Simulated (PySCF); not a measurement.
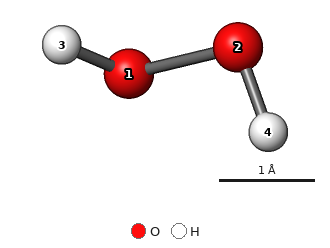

The input geometry (ball-and-stick view, seen at a tilt; atoms are numbered from 1 in the order of the input). Bond lengths as drawn: H–O 0.96 Å and O–O 1.43 Å.

**Run report: H2O2, single-point calculation**

H2O2, computed with PBE0/def2-TZVPP, RKS (PySCF 2.14.0).

The geometry comes from this level: PBE0-D4/def2-TZVP.

## Output
```
PySCF version 2.14.0

[INPUT] num. atoms = 4
[INPUT] num. electrons = 18
[INPUT] charge = 0
[INPUT] spin (= nelec alpha-beta = 2S) = 0
[INPUT] symmetry False subgroup None
[INPUT] Mole.unit = bohr
[INPUT] Symbol           X                Y                Z      unit          X                Y                Z       unit  Magmom
[INPUT]  1 O     -0.486800170692  -0.581100078855   0.030600201399 AA   -0.919919000000  -1.098120000000   0.057826000000 Bohr   0.0
[INPUT]  2 O      0.048300120750   0.728400259756   0.206899822634 AA    0.091274000000   1.376477000000   0.390984000000 Bohr   0.0
[INPUT]  3 H      0.186400026661  -1.116999957063   0.467400004963 AA    0.352245000000  -2.110824000000   0.883258000000 Bohr   0.0
[INPUT]  4 H      0.252100023282   0.969799790656  -0.704900028996 AA    0.476400000000   1.832656000000  -1.332068000000 Bohr   0.0

nuclear repulsion = 37.2831135806696
number of shells = 34
number of NR pGTOs = 124
number of NR cGTOs = 90
basis = def2-tzvpp
ecp = {}

******** <class 'pyscf.dft.rks.RKS'> ********
method = RKS
initial guess = minao
damping factor = 0
level_shift factor = 0
DIIS = <class 'pyscf.scf.diis.CDIIS'>
diis_start_cycle = 1
diis_space = 8
diis_damp = 0
SCF conv_tol = 1e-10
SCF conv_tol_grad = None
SCF max_cycles = 50
direct_scf = True
direct_scf_tol = 1e-13
XC library pyscf.dft.libxc version 7.0.0
    S. Lehtola, C. Steigemann, M. J.T. Oliveira, and M. A.L. Marques.,  SoftwareX 7, 1–5 (2018)
XC functionals = pbe0
radial grids:
    Treutler-Ahlrichs [JCP 102, 346 (1995); DOI:10.1063/1.469408] (M4) radial grids

becke partition: Becke, JCP 88, 2547 (1988); DOI:10.1063/1.454033
pruning grids: <function nwchem_prune>
grids dens level: 5
symmetrized grids: False
atomic radii adjust function: <function treutler_atomic_radii_adjust>
small_rho_cutoff = 0
Set gradient conv threshold to 1e-05
Initial guess from minao.
tot grids = 133040
init E= -151.52330407641
  HOMO = -0.353158341108491  LUMO = -0.0851973981608793  gap/eV = 7.29159
cycle= 1 E= -151.414676267751  delta_E= 0.109  |g|= 0.481  |ddm|= 1.43
  HOMO = -0.217804949200721  LUMO = 0.0444607919008103  gap/eV = 7.13661
cycle= 2 E= -151.409913909331  delta_E= 0.00476  |g|= 0.526  |ddm|= 0.598
  HOMO = -0.305248716355195  LUMO = 0.0183954631943971  gap/eV = 8.80681
cycle= 3 E= -151.45754286296  delta_E= -0.0476  |g|= 0.0542  |ddm|= 0.301
  HOMO = -0.297897307320629  LUMO = 0.0269917163522908  gap/eV = 8.84068
cycle= 4 E= -151.458005547809  delta_E= -0.000463  |g|= 0.00636  |ddm|= 0.0272
  HOMO = -0.298787962254521  LUMO = 0.0264720798737968  gap/eV = 8.85078
cycle= 5 E= -151.458012496187  delta_E= -6.95e-06  |g|= 0.000659  |ddm|= 0.00319
  HOMO = -0.298870322081607  LUMO = 0.0264254164959118  gap/eV = 8.85175
cycle= 6 E= -151.458012562343  delta_E= -6.62e-08  |g|= 8.47e-05  |ddm|= 0.000391
  HOMO = -0.298868216605877  LUMO = 0.0264293840432124  gap/eV = 8.85180
cycle= 7 E= -151.458012563638  delta_E= -1.3e-09  |g|= 1.4e-05  |ddm|= 6.89e-05
  HOMO = -0.298867831749538  LUMO = 0.026429148527422  gap/eV = 8.85178
cycle= 8 E= -151.458012563676  delta_E= -3.73e-11  |g|= 4.45e-06  |ddm|= 1.47e-05
  HOMO = -0.298867548750034  LUMO = 0.0264294324080453  gap/eV = 8.85178
```

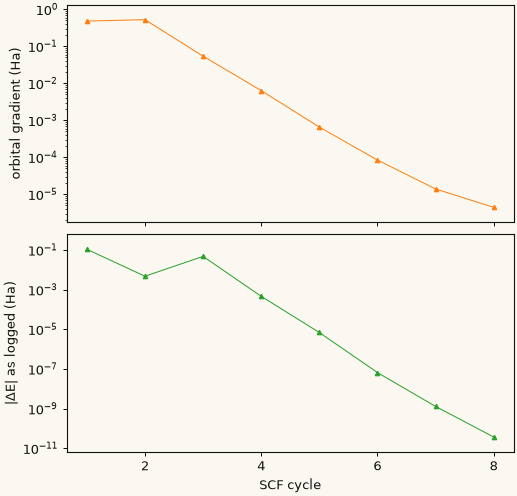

Convergence of the self-consistent field: orbital gradient and size of the energy change against the SCF cycle. The residual falls almost steadily, with no more than small rises.

```
Extra cycle  E= -151.458012563674  delta_E= 2.19e-12  |g|= 6.28e-06  |ddm|= 5.21e-06
converged SCF energy = -151.458012563674
Final energy -151.45801256367352
```

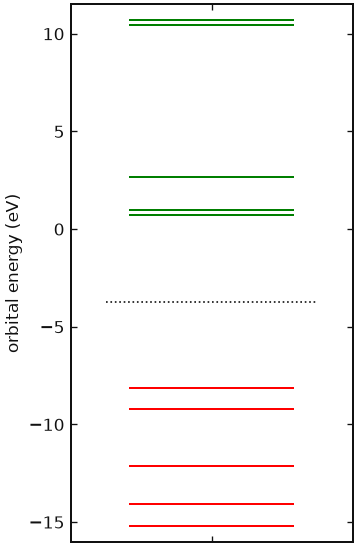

Orbital energies near the frontier; the dotted line parts filled from empty levels, and levels within 0.02 eV of each other stand side by side. Highest filled −8.13 eV, lowest empty 0.72 eV, 8.85 eV apart.

This output came from the following input.

## Input file (calc.py)
```python
# OO
from pyscf import gto, dft

system = gto.M(
    atom='''
O     -0.919919    -1.098120     0.057826
O      0.091274     1.376477     0.390984
H      0.352245    -2.110824     0.883258
H      0.476400     1.832656    -1.332068
''',
    charge=0,
    spin=0,
    basis='def2-tzvpp',
    unit='bohr',
    verbose=4,
    max_memory=1860,
)

mf = dft.RKS(system, xc='pbe0')
mf.conv_tol = 1e-10
mf.grids.level = 5
mf.kernel()
if not mf.converged:
    mf = mf.newton().run(mf.mo_coeff, mf.mo_occ)

energy = mf.e_tot
print('Final energy', energy)
```

Launch command:
```bash
OMP_NUM_THREADS=1 python calc.py
```

## Results in brief

```json
{"quantity": "outcome", "value": "converged"}
{"quantity": "total energy", "value": "−151.458013 hartree"}
{"quantity": "basis functions", "value": "90"}
{"quantity": "HOMO", "value": "−8.13 eV"}
{"quantity": "LUMO", "value": "0.72 eV"}
{"quantity": "dipole moment", "value": "1.80 D"}
{"quantity": "hardware", "value": "1 thread of Arm Neoverse V2, 24 GiB of memory available, shared host"}
{"quantity": "wall time", "value": "5.7 s"}
{"quantity": "peak memory", "value": "0.45 GiB"}
```
